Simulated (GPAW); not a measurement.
The Li K edge of atom 2 in Li2O (Fm-3m), with 4 O at 2.00 Å (tetrahedral, site symmetry -43m), was computed in 2 ways: full core hole (charged cell) and no core hole. Program and functional: GPAW, PBE, Gaussian full width 0.9 eV up to 4 eV, rising linearly to 3.5 eV at 25 eV; cells of 3 and 24 atoms (the run without a hole in the smaller).

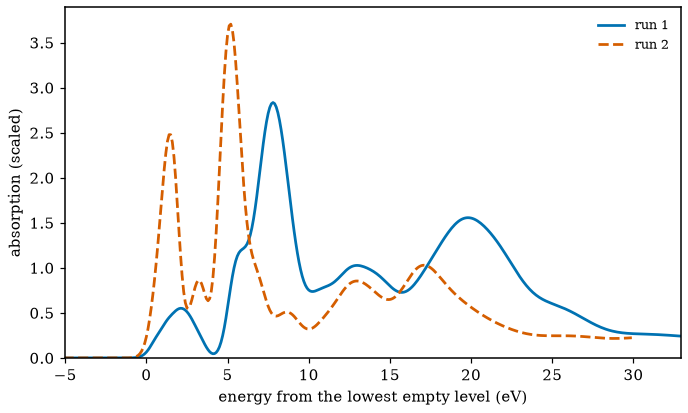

Each run is counted from its own lowest empty level or Fermi level and scaled to a mean of 1 over its first 20 eV.

Q: Which run is which?

Run 1: no core hole (area from −2 to 6 eV 2.6, main maxima 2.1 eV (0.55), 7.8 eV (2.84), 13.0 eV (1.03) and 19.8 eV (1.56)). Run 2: full core hole (charged cell) (area from −2 to 6 eV 9.9, main maxima 1.4 eV (2.48), 3.2 eV (0.86), 5.2 eV (3.71) and 17.1 eV (1.03)). With each curve scaled to its own mean, the area from −2 to 6 eV with the hole is 9.9 against 2.6, and the centre of weight from −1 to 20 eV moves by -2.7 eV: the hole pulls the absorber's empty states down.

Measured cost of the runs behind these results (GPAW, PBE, Li2O, cutoff 500 eV), all on 4 MPI ranks of Intel Xeon Platinum 8559C (Emerald Rapids), shared host:

| run | atoms | k-mesh | spectrum's k-mesh | empty bands | core hole | wall time |
| --- | --- | --- | --- | --- | --- | --- |
| SCF | 3 | 9×9×9 | – | – | – | 5.3 s |
| core-level spectrum | 3 | 9×9×9 | 8×8×8 | 18 | – | 9.6 s |
| core-level spectrum | 24 | 4×4×4 | 4×4×4 | 119 | FCH | 96 s |

[Hosts, paths, dates, database ids (printed as entryN), source tags and the programs' standing remarks are cut or masked in the printed files.]

[Lists of maxima count a maximum above −3 eV only where it reaches 4 % of the highest in the window and stands out from its surroundings by 2 % of it (1.5 % where it reaches 55 %); shoulders and weaker maxima are passed over, and of the rest the first, up to two pre-edge ones and the few strongest are named.]
